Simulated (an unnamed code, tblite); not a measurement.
**Trans-MnF2(en)2 (C4H16F2MnN4): which spin state is lowest**

Is the sextet the ground state of trans-MnF2(en)2 (C4H16F2MnN4)? Other spin states are computed and compared level by level.

Computed with the unnamed code, Gaussian basis. Level: as each input shows.

Levels to be run: doublet, relaxed (GFN1-xTB, GFN2-xTB, PBE0-D4/def2-TZVP, PBE-D4/def2-TZVP, r2SCAN-D4/def2-TZVP, PBE-QIDH/def2-TZVP, revPBE-D4/def2-TZVP, B2PLYP/def2-TZVP, HF/STO-3G, MP2/def2-TZVP, RPA/def2-TZVP); quartet, relaxed (GFN1-xTB, GFN2-xTB, PBE0-D4/def2-TZVP, PBE-D4/def2-TZVP, r2SCAN-D4/def2-TZVP, PBE-QIDH/def2-TZVP, revPBE-D4/def2-TZVP, B2PLYP/def2-TZVP, HF/STO-3G, MP2/def2-TZVP, RPA/def2-TZVP); the sextet's energies come from earlier runs.

### Step 1. The geometry

The sextet was relaxed beforehand with r2SCAN-D4/def2-SVP.

27 atoms, charge 0, spin multiplicity 6.

Atoms are counted from 1 here; the program's logs count them from 0.

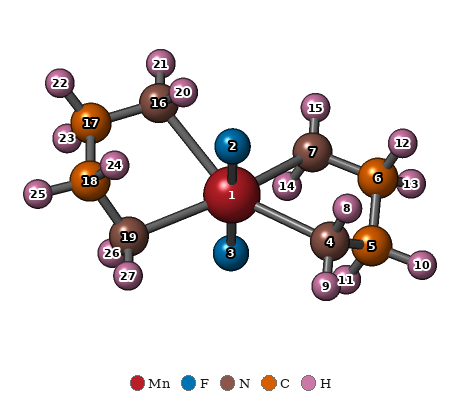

The geometry (manganese red, fluorine blue, nitrogen brown, carbon orange, hydrogen pink); atoms are numbered from 1 in the order of the file.

Formally the metal is d5. No spin-orbit coupling is included.

### Step 2. Relaxing the doublet

Input file in.yaml:

```yaml
crystal:
  periodic: [false, false, false]
  atoms:
    - {symbol: Mn, position_ang: [0.165020, -0.174972, -0.010621]}
    - {symbol: F, position_ang: [-0.128026, -0.640297, 1.896647]}
    - {symbol: F, position_ang: [0.627942, 0.116543, -1.917895]}
    - {symbol: N, position_ang: [2.317120, 0.358112, 0.604744]}
    - {symbol: C, position_ang: [2.676957, 1.548085, -0.168519]}
    - {symbol: C, position_ang: [1.645831, 2.651733, 0.036938]}
    - {symbol: N, position_ang: [0.315340, 2.176569, -0.325672]}
    - {symbol: H, position_ang: [2.236686, 0.543068, 1.607619]}
    - {symbol: H, position_ang: [3.009094, -0.381564, 0.487378]}
    - {symbol: H, position_ang: [3.681225, 1.948442, 0.075636]}
    - {symbol: H, position_ang: [2.658939, 1.244942, -1.229047]}
    - {symbol: H, position_ang: [1.639307, 2.956386, 1.101215]}
    - {symbol: H, position_ang: [1.977354, 3.537871, -0.543624]}
    - {symbol: H, position_ang: [0.321007, 1.812170, -1.295745]}
    - {symbol: H, position_ang: [-0.387929, 2.905733, -0.221142]}
    - {symbol: N, position_ang: [-2.186459, -0.171391, 0.349740]}
    - {symbol: C, position_ang: [-2.757869, -1.461632, -0.019459]}
    - {symbol: C, position_ang: [-1.725535, -2.568869, 0.158741]}
    - {symbol: N, position_ang: [-0.524019, -2.281795, -0.627378]}
    - {symbol: H, position_ang: [-1.809852, -0.213626, 1.314207]}
    - {symbol: H, position_ang: [-2.866483, 0.581796, 0.263467]}
    - {symbol: H, position_ang: [-3.656462, -1.737844, 0.570878]}
    - {symbol: H, position_ang: [-3.076506, -1.421807, -1.078917]}
    - {symbol: H, position_ang: [-1.407414, -2.584203, 1.214900]}
    - {symbol: H, position_ang: [-2.197348, -3.540252, -0.090687]}
    - {symbol: H, position_ang: [-0.716577, -2.179905, -1.626760]}
    - {symbol: H, position_ang: [0.168646, -3.023310, -0.526625]}
basis:
  gaussian: {orbitals: def2-SVP}
magnetization: {spin_polarized: true, initial_magnetization: 1}
hamiltonian: {xc: r2scan, dispersion: d4}
scf: {lower_state_search: "off"}
output: {orbitals: {seedname: orbitals}}
relax: {f_tol: 0.03, max_steps: 70}
```

Run with:

```console
dft run in.yaml --threads 2 --pin off --events-out ev --progress --plain --max-ram 32768MiB --backend cuda --devices 0, --max-vram 18GiB
```

What it wrote:

```text
Functional definition: r2SCAN
  name "r2SCAN"
  cite "Furness, Kaplan, Ning, Perdew & Sun, J. Phys. Chem. Lett. 11, 8208 (2020) doi:10.1021/acs.jpclett.0c02405"
  cite "Furness, Kaplan, Ning, Perdew & Sun, J. Phys. Chem. Lett. 11, 9248 (2020) doi:10.1021/acs.jpclett.0c03077"
  parent r2scan
  parameter k0 = 0.174
  parameter k1 = 0.065
  parameter a1 = 4.9479
  exchange = r2scan_x(k0 = k0, k1 = k1, a1 = a1)
  correlation = r2scan_c
these checks for a lower state are left out or cut short: stability, starts, cluster_reference, orbital_swaps, neighbouring_geometries, increment
2971 factors; their error is unknown
mean field evaluation 1: about -47079.7605 eV, gradient 7.1e1 eV
mean field evaluation 2: about -46903.4853 eV, gradient 1.8e2 eV
mean field evaluation 4: about -47024.7249 eV, gradient 1.5e2 eV
mean field evaluation 8: about -47101.2079 eV, gradient 1.6e0 eV
mean field evaluation 16: about -47101.1841 eV, gradient 2.8e-3 eV
mean field -47101.18414779 eV, -1730.9365911021 hartree, gradient 7.5e-6 eV, S^2 2.231644; 0 other end points of the search recorded, 0 dependent functions left out
the calculation of the forces begins
reference -47101.18418432 eV, -1730.9365924444 hartree; 56, 55 occupied and 195, 196 virtual orbitals, 2971 factors
relax step   1: F+E_penalty+E_count = -47101.39161303 eV  Δ(F+E_penalty+E_count) = +0.000e0 eV  max|allowed force component| = 6.253e-1 eV/Å  Δτ_max = 0.0000 Å  (94 SCF iters, accepted)
these checks for a lower state are left out or cut short: stability, starts, cluster_reference, orbital_swaps, neighbouring_geometries, increment
2971 factors; their error is unknown
mean field evaluation 32: about -47101.3643 eV, gradient 2.5e-5 eV
mean field -47101.36434037 eV, -1730.9432130573 hartree, gradient 2.4e-6 eV, S^2 2.008088; 0 other end points of the search recorded, 0 dependent functions left out
the calculation of the forces begins
reference -47101.36437707 eV, -1730.9432144058 hartree; 56, 55 occupied and 195, 196 virtual orbitals, 2971 factors
relax step   2: F+E_penalty+E_count = -47101.57676247 eV  Δ(F+E_penalty+E_count) = -1.851e-1 eV  max|allowed force component| = 2.742e-1 eV/Å  Δτ_max = 0.1579 Å  (59 SCF iters, accepted)
these checks for a lower state are left out or cut short: stability, starts, cluster_reference, orbital_swaps, neighbouring_geometries, increment
2971 factors; their error is unknown
mean field -47101.49938166 eV, -1730.9481757330 hartree, gradient 3.2e-6 eV, S^2 1.626760; 0 other end points of the search recorded, 0 dependent functions left out
the calculation of the forces begins
reference -47101.49941836 eV, -1730.9481770816 hartree; 56, 55 occupied and 195, 196 virtual orbitals, 2971 factors
relax step   3: F+E_penalty+E_count = -47101.71695982 eV  Δ(F+E_penalty+E_count) = -1.402e-1 eV  max|allowed force component| = 1.131e-1 eV/Å  Δτ_max = 0.1919 Å  (60 SCF iters, accepted)
these checks for a lower state are left out or cut short: stability, starts, cluster_reference, orbital_swaps, neighbouring_geometries, increment
2971 factors; their error is unknown
mean field -47101.58064399 eV, -1730.9511620684 hartree, gradient 2.7e-6 eV, S^2 1.278866; 0 other end points of the search recorded, 0 dependent functions left out
the calculation of the forces begins
reference -47101.58068053 eV, -1730.9511634114 hartree; 56, 55 occupied and 195, 196 virtual orbitals, 2971 factors
relax step   4: F+E_penalty+E_count = -47101.80190952 eV  Δ(F+E_penalty+E_count) = -8.495e-2 eV  max|allowed force component| = 3.687e-1 eV/Å  Δτ_max = 0.1930 Å  (62 SCF iters, accepted)
these checks for a lower state are left out or cut short: stability, starts, cluster_reference, orbital_swaps, neighbouring_geometries, increment
2971 factors; their error is unknown
mean field evaluation 64: about -47101.6121 eV, gradient 2.0e-1 eV
mean field -47101.61648507 eV, -1730.9524792039 hartree, gradient 5.4e-6 eV, S^2 0.902169; 0 other end points of the search recorded, 0 dependent functions left out
the calculation of the forces begins
reference -47101.61652142 eV, -1730.9524805400 hartree; 56, 55 occupied and 195, 196 virtual orbitals, 2971 factors
relax step   5: F+E_penalty+E_count = -47101.84161620 eV  Δ(F+E_penalty+E_count) = -3.971e-2 eV  max|allowed force component| = 4.572e-1 eV/Å  Δτ_max = 0.1980 Å  (87 SCF iters, accepted)
these checks for a lower state are left out or cut short: stability, starts, cluster_reference, orbital_swaps, neighbouring_geometries, increment
2971 factors; their error is unknown
mean field evaluation 96: about -47101.6296 eV, gradient 1.9e-4 eV
mean field -47101.62961620 eV, -1730.9529617640 hartree, gradient 5.6e-6 eV, S^2 0.866800; 0 other end points of the search recorded, 0 dependent functions left out
the calculation of the forces begins
reference -47101.62965274 eV, -1730.9529631070 hartree; 56, 55 occupied and 195, 196 virtual orbitals, 2971 factors
relax step   6: F+E_penalty+E_count = -47101.85610652 eV  Δ(F+E_penalty+E_count) = -1.449e-2 eV  max|allowed force component| = 6.859e-1 eV/Å  Δτ_max = 0.1853 Å  (125 SCF iters, accepted)
these checks for a lower state are left out or cut short: stability, starts, cluster_reference, orbital_swaps, neighbouring_geometries, increment
2971 factors; their error is unknown
mean field -47101.66740236 eV, -1730.9543503797 hartree, gradient 2.6e-6 eV, S^2 0.902634; 0 other end points of the search recorded, 0 dependent functions left out
the calculation of the forces begins
reference -47101.66743925 eV, -1730.9543517356 hartree; 56, 55 occupied and 195, 196 virtual orbitals, 2971 factors
relax step   7: F+E_penalty+E_count = -47101.89348160 eV  Δ(F+E_penalty+E_count) = -3.738e-2 eV  max|allowed force component| = 1.643e-1 eV/Å  Δτ_max = 0.0589 Å  (64 SCF iters, accepted)
these checks for a lower state are left out or cut short: stability, starts, cluster_reference, orbital_swaps, neighbouring_geometries, increment
2971 factors; their error is unknown
mean field -47101.67443373 eV, -1730.9546087780 hartree, gradient 7.9e-6 eV, S^2 0.905999; 0 other end points of the search recorded, 0 dependent functions left out
the calculation of the forces begins
reference -47101.67447084 eV, -1730.9546101417 hartree; 56, 55 occupied and 195, 196 virtual orbitals, 2971 factors
relax step   8: F+E_penalty+E_count = -47101.90039088 eV  Δ(F+E_penalty+E_count) = -6.909e-3 eV  max|allowed force component| = 7.811e-2 eV/Å  Δτ_max = 0.0706 Å  (61 SCF iters, accepted)
these checks for a lower state are left out or cut short: stability, starts, cluster_reference, orbital_swaps, neighbouring_geometries, increment
2971 factors; their error is unknown
mean field evaluation 128: about -47101.6769 eV, gradient 3.8e-3 eV
mean field -47101.67689056 eV, -1730.9546990647 hartree, gradient 6.8e-6 eV, S^2 0.877661; 0 other end points of the search recorded, 0 dependent functions left out
the calculation of the forces begins
reference -47101.67692765 eV, -1730.9547004280 hartree; 56, 55 occupied and 195, 196 virtual orbitals, 2971 factors
relax step   9: F+E_penalty+E_count = -47101.90357995 eV  Δ(F+E_penalty+E_count) = -3.189e-3 eV  max|allowed force component| = 1.016e-1 eV/Å  Δτ_max = 0.0582 Å  (64 SCF iters, accepted)
these checks for a lower state are left out or cut short: stability, starts, cluster_reference, orbital_swaps, neighbouring_geometries, increment
2971 factors; their error is unknown
mean field -47101.67845959 eV, -1730.9547567256 hartree, gradient 2.9e-6 eV, S^2 0.868967; 0 other end points of the search recorded, 0 dependent functions left out
the calculation of the forces begins
reference -47101.67849672 eV, -1730.9547580900 hartree; 56, 55 occupied and 195, 196 virtual orbitals, 2971 factors
relax step  10: F+E_penalty+E_count = -47101.90500352 eV  Δ(F+E_penalty+E_count) = -1.424e-3 eV  max|allowed force component| = 3.235e-2 eV/Å  Δτ_max = 0.0237 Å  (61 SCF iters, accepted)
these checks for a lower state are left out or cut short: stability, starts, cluster_reference, orbital_swaps, neighbouring_geometries, increment
2971 factors; their error is unknown
mean field -47101.67884230 eV, -1730.9547707900 hartree, gradient 5.2e-6 eV, S^2 0.855351; 0 other end points of the search recorded, 0 dependent functions left out
the calculation of the forces begins
reference -47101.67887940 eV, -1730.9547721534 hartree; 56, 55 occupied and 195, 196 virtual orbitals, 2971 factors
relax step  11: F+E_penalty+E_count = -47101.90550315 eV  Δ(F+E_penalty+E_count) = -4.996e-4 eV  max|allowed force component| = 2.644e-2 eV/Å  Δτ_max = 0.0163 Å  (54 SCF iters, accepted)
Total energy: -47101.90554026 eV, -1730.9631017861 hartree
Atom 0 at    -0.006743     0.005937    -0.005777 Å, force     0.020367    -0.007194     0.004219 eV/Å
Atom 1 at    -0.024465    -0.068818     1.919420 Å, force    -0.001353     0.002650    -0.009149 eV/Å
Atom 2 at     0.038302     0.050743    -1.928529 Å, force    -0.000947     0.002625    -0.002491 eV/Å
Atom 3 at     2.030560     0.049151     0.187192 Å, force    -0.026444    -0.013566    -0.002280 eV/Å
Atom 4 at     2.495562     1.346533    -0.308248 Å, force     0.000381     0.004321    -0.002340 eV/Å
Atom 5 at     1.541095     2.414905     0.193959 Å, force    -0.004535    -0.004060     0.007058 eV/Å
Atom 6 at     0.184630     2.033772    -0.207829 Å, force     0.003594     0.003863    -0.001298 eV/Å
Atom 7 at     2.057712    -0.011522     1.213314 Å, force     0.007737     0.003139    -0.004979 eV/Å
Atom 8 at     2.601658    -0.705527    -0.201967 Å, force    -0.001674     0.004196     0.006133 eV/Å
Atom 9 at     3.535362     1.596503    -0.014820 Å, force    -0.000574     0.004699     0.000466 eV/Å
Atom 10 at     2.445066     1.302891    -1.410067 Å, force     0.001982    -0.001856     0.002436 eV/Å
Atom 11 at     1.564593     2.443148     1.298021 Å, force    -0.001954     0.001292    -0.009874 eV/Å
Atom 12 at     1.858583     3.409756    -0.179745 Å, force     0.002602    -0.001651     0.000403 eV/Å
Atom 13 at     0.089419     1.995279    -1.233781 Å, force    -0.001868     0.003420     0.006435 eV/Å
Atom 14 at    -0.500104     2.693271     0.170156 Å, force     0.001613    -0.006631    -0.001025 eV/Å
Atom 15 at    -2.039986    -0.043231     0.226258 Å, force    -0.008632    -0.002843     0.006718 eV/Å
Atom 16 at    -2.521100    -1.367882    -0.174398 Å, force     0.005032    -0.000842    -0.004007 eV/Å
Atom 17 at    -1.510797    -2.395929     0.302102 Å, force    -0.000066    -0.001671    -0.006520 eV/Å
Atom 18 at    -0.194799    -2.018593    -0.219147 Å, force     0.007765     0.013971     0.012393 eV/Å
Atom 19 at    -1.980413     0.042792     1.251934 Å, force    -0.003545     0.002205    -0.007974 eV/Å
Atom 20 at    -2.655915     0.687545    -0.138945 Å, force     0.008772    -0.000805     0.001696 eV/Å
Atom 21 at    -3.527637    -1.619386     0.217914 Å, force     0.001557     0.001007    -0.001503 eV/Å
Atom 22 at    -2.573178    -1.382834    -1.277763 Å, force     0.000137     0.001616     0.010197 eV/Å
Atom 23 at    -1.439519    -2.353146     1.402664 Å, force    -0.000537    -0.000547    -0.000202 eV/Å
Atom 24 at    -1.837882    -3.414540     0.010346 Å, force    -0.003160    -0.001835    -0.000046 eV/Å
Atom 25 at    -0.156317    -2.049314    -1.245895 Å, force    -0.004625    -0.001951    -0.002100 eV/Å
Atom 26 at     0.526303    -2.641522     0.153648 Å, force    -0.001628    -0.003552    -0.002368 eV/Å
Dipole moment:     0.006526    -0.008496     0.002682 e Å
Checks for a lower state left out: stability, starts, cluster_reference, orbital_swaps, neighbouring_geometries, increment
```

It took 90 s on 1 × H100 (card shared with other runs) with 2 threads of AMD EPYC 7R13, shared host; peak host memory 0.97 GiB.

Step by step:

```
step  energy from step 1 (eV)  largest force component (eV/Å)
   1                   0.0000                          0.6253
   2                  -0.1851                          0.2742
   3                  -0.3253                          0.1131
   4                  -0.4103                          0.3687
   5                  -0.4500                          0.4572
   6                  -0.4645                          0.6859
   7                  -0.5019                          0.1643
   8                  -0.5088                          0.0781
   9                  -0.5120                          0.1016
  10                  -0.5134                          0.0323
  11                  -0.5139                          0.0264
```

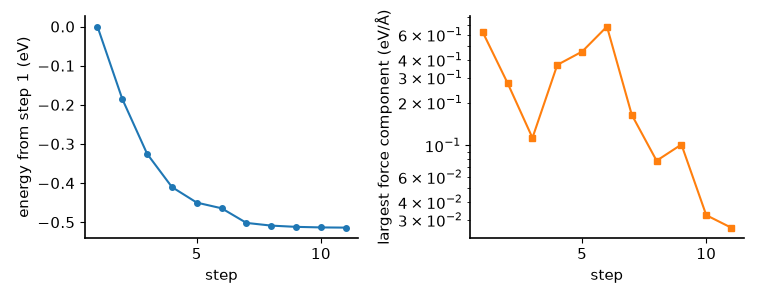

Energy and force, step by step.

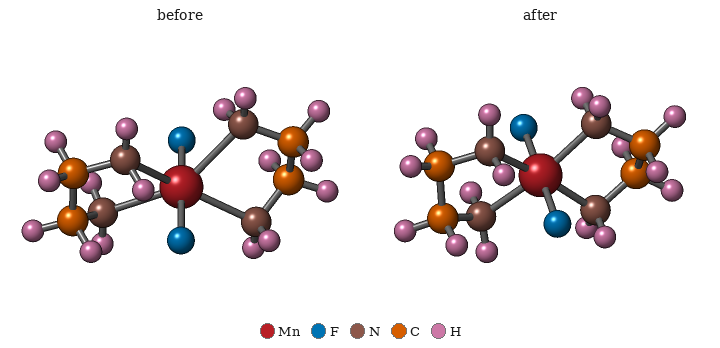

The geometry before (left) and after (right).

Close pairs (by a distance rule), those that changed most:

```
   bond  before (Å)  after (Å)  change (Å)
Mn1–N16       2.379      2.047      -0.332
 Mn1–N7       2.377      2.047      -0.330
Mn1–N19       2.301      2.044      -0.256
 Mn1–N4       2.301      2.047      -0.254
 Mn1–F3       1.984      1.924      -0.060
 Mn1–F2       1.985      1.927      -0.058
  C6–N7       1.459      1.465      +0.007
N16–C17       1.459      1.465      +0.007
```

### Step 3. Doublet, first pass, PBE-D4/def2-SVP

start.molden holds the orbitals of an earlier run on this state, given as this run's starting guess.

Input file in.yaml:

```yaml
crystal:
  periodic: [false, false, false]
  atoms:
    - {symbol: Mn, position_ang: [-0.006743, 0.005937, -0.005777]}
    - {symbol: F, position_ang: [-0.024465, -0.068818, 1.919420]}
    - {symbol: F, position_ang: [0.038302, 0.050743, -1.928529]}
    - {symbol: N, position_ang: [2.030560, 0.049151, 0.187192]}
    - {symbol: C, position_ang: [2.495562, 1.346533, -0.308248]}
    - {symbol: C, position_ang: [1.541095, 2.414905, 0.193959]}
    - {symbol: N, position_ang: [0.184630, 2.033772, -0.207829]}
    - {symbol: H, position_ang: [2.057712, -0.011522, 1.213314]}
    - {symbol: H, position_ang: [2.601658, -0.705527, -0.201967]}
    - {symbol: H, position_ang: [3.535362, 1.596503, -0.014820]}
    - {symbol: H, position_ang: [2.445066, 1.302891, -1.410067]}
    - {symbol: H, position_ang: [1.564593, 2.443148, 1.298021]}
    - {symbol: H, position_ang: [1.858583, 3.409756, -0.179745]}
    - {symbol: H, position_ang: [0.089419, 1.995279, -1.233781]}
    - {symbol: H, position_ang: [-0.500104, 2.693271, 0.170156]}
    - {symbol: N, position_ang: [-2.039986, -0.043231, 0.226258]}
    - {symbol: C, position_ang: [-2.521100, -1.367882, -0.174398]}
    - {symbol: C, position_ang: [-1.510797, -2.395929, 0.302102]}
    - {symbol: N, position_ang: [-0.194799, -2.018593, -0.219147]}
    - {symbol: H, position_ang: [-1.980413, 0.042792, 1.251934]}
    - {symbol: H, position_ang: [-2.655915, 0.687545, -0.138945]}
    - {symbol: H, position_ang: [-3.527637, -1.619386, 0.217914]}
    - {symbol: H, position_ang: [-2.573178, -1.382834, -1.277763]}
    - {symbol: H, position_ang: [-1.439519, -2.353146, 1.402664]}
    - {symbol: H, position_ang: [-1.837882, -3.414540, 0.010346]}
    - {symbol: H, position_ang: [-0.156317, -2.049314, -1.245895]}
    - {symbol: H, position_ang: [0.526303, -2.641522, 0.153648]}
basis:
  gaussian: {orbitals: def2-SVP, initial_orbitals: start.molden}
magnetization: {spin_polarized: true, initial_magnetization: 1}
hamiltonian: {xc: pbe, dispersion: d4}
output: {orbitals: {seedname: orbitals}}
```

Launched as before.

What it wrote, cut to the lines that bear on the results:

```text
Functional definition: PBE
  name "PBE"
  cite "Perdew, Burke & Ernzerhof, Phys. Rev. Lett. 77, 3865 (1996) doi:10.1103/PhysRevLett.77.3865"
  parent pbe
[...]
2971 factors; their error is unknown
[...]
mean field -47085.55262502 eV, -1730.3621432355 hartree, gradient 1.6e-5 eV, S^2 0.770908; 11 other end points of the search recorded, 0 dependent functions left out
reference -47085.55270788 eV, -1730.3621462807 hartree; 56, 55 occupied and 195, 196 virtual orbitals, 2971 factors
Total energy: -47086.37296899 eV, -1730.3922903205 hartree
```

Run time: 32 s. Hardware: 1 × H100 (card shared with other runs) with 2 threads of AMD EPYC 7R13, shared host; peak host memory 1 GiB.

Report: HOMO -0.38 eV, LUMO 0.04 eV (over both spins); ⟨S²⟩ 0.771 (pure: 0.75).

### Step 4. Doublet, GFN1-xTB

Tight binding, by tblite at 300 K electronic temperature and without a spin-polarisation term:

```python
tblite.interface.Calculator('GFN1-xTB', numbers, positions, charge=0, uhf=1).singlepoint()
```

Energy -1159.8497 eV.

### Step 5. Doublet, GFN2-xTB

Tight binding, by tblite at 300 K electronic temperature and without a spin-polarisation term:

```python
tblite.interface.Calculator('GFN2-xTB', numbers, positions, charge=0, uhf=1).singlepoint()
```

Energy -1111.0657 eV.

### Step 6. Doublet, PBE0-D4/def2-TZVP

in.yaml, as its differences from that of step 3:

```diff
@@ -31,5 +31,6 @@
 basis:
-  gaussian: {orbitals: def2-SVP, initial_orbitals: start.molden}
+  gaussian: {orbitals: def2-TZVP, fitting: {mean_field: def2-universal-jkfit}, initial_orbitals: start.molden}
 magnetization: {spin_polarized: true, initial_magnetization: 1}
-hamiltonian: {xc: pbe, dispersion: d4}
+hamiltonian: {xc: pbe0, dispersion: d4}
+scf: {omitted_lower_state_checks: [starts]}
 output: {orbitals: {seedname: orbitals}}
```

Launched as before.

What it wrote, cut to the lines that bear on the results:

```text
Functional definition: PBE0
  name "PBE0"
  cite "Adamo & Barone, J. Chem. Phys. 110, 6158 (1999) doi:10.1063/1.478522"
  cite "Perdew, Burke & Ernzerhof, Phys. Rev. Lett. 77, 3865 (1996) doi:10.1103/PhysRevLett.77.3865"
  parent pbe
[...]
1314 factors; integrals over basis functions are off by at most 1.6e0 eV
[...]
mean field -47109.45626364 eV, -1731.2405857525 hartree, gradient 6.7e-6 eV, S^2 0.800148; 0 other end points of the search recorded, 0 dependent functions left out
reference -47109.45631281 eV, -1731.2405875596 hartree; 56, 55 occupied and 395, 396 virtual orbitals, 1314 factors
Total energy: -47110.15669828 eV, -1731.2663262508 hartree
Checks for a lower state left out: starts
```

Run time: 25 s. Hardware: 1 × H100 (card shared with other runs) with 2 threads of AMD EPYC 7R13, shared host; peak host memory 0.98 GiB.

From the report: HOMO -2.83 eV, LUMO 0.53 eV (over both spins); ⟨S²⟩ 0.800 (pure: 0.75).

### Step 7. Doublet, PBE-D4/def2-TZVP

in.yaml, as its differences from that of step 6:

```diff
@@ -33,3 +33,3 @@
 magnetization: {spin_polarized: true, initial_magnetization: 1}
-hamiltonian: {xc: pbe0, dispersion: d4}
+hamiltonian: {xc: pbe, dispersion: d4}
 scf: {omitted_lower_state_checks: [starts]}
```

Same command.

What it wrote, cut to the lines that bear on the results:

```text
Functional definition: PBE
  name "PBE"
  cite "Perdew, Burke & Ernzerhof, Phys. Rev. Lett. 77, 3865 (1996) doi:10.1103/PhysRevLett.77.3865"
  parent pbe
[...]
1314 factors; integrals over basis functions are off by at most 1.6e0 eV
[...]
mean field -47108.41007618 eV, -1731.2021390723 hartree, gradient 4.1e-6 eV, S^2 0.765976; 0 other end points of the search recorded, 0 dependent functions left out
reference -47108.41014751 eV, -1731.2021416939 hartree; 56, 55 occupied and 395, 396 virtual orbitals, 1314 factors
Total energy: -47109.23040863 eV, -1731.2322857338 hartree
Checks for a lower state left out: starts
```

Run time: 22 s. Hardware: 1 × H100 (card shared with other runs) with 2 threads of AMD EPYC 7R13, shared host; peak host memory 0.99 GiB.

From the report: HOMO -0.93 eV, LUMO -0.34 eV (over both spins); ⟨S²⟩ 0.766 (pure: 0.75).

(Part 1 of 4 ends here.)
